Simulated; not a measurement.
# MgH₂: crystal structure

MgH₂, cubic, space group Fm3̄m (No. 225), a = 4.729 Å. Cell and atoms were relaxed with PBEsol.

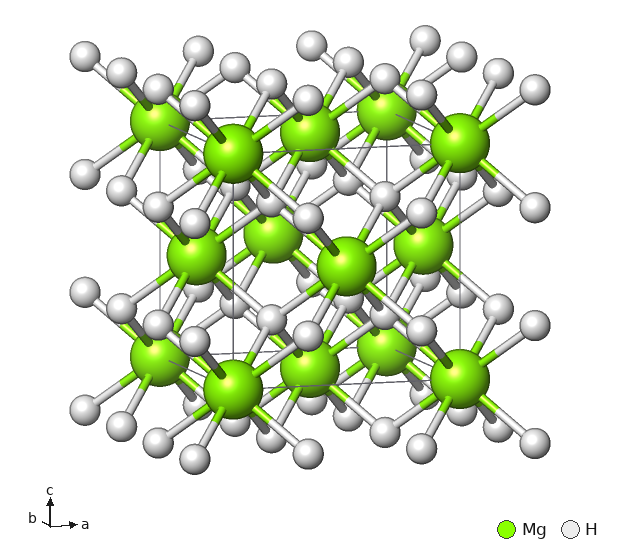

The frame is the conventional cell. Atoms beyond the cell are drawn where they complete the neighbours of those inside.

Around each Mg lie eight H, at the corners of a regular cube, 2.05 Å away. The MgH₈ cubes share edges with one another. Each H is bound to four Mg. Taken together, the bonds run through the whole crystal in three dimensions.

The conventional cell holds 4 formula units in 105.8 Å³, which makes a density of 1.65 g/cm³. The run says nothing on whether this crystal structure is the stable one.

Run time: 7.8 s on 4 threads of Arm Neoverse V2, shared host (cell relaxation, PBEsol, MgH2, 3 atoms, k-mesh 16×16×16, cutoff 1142.9 eV).
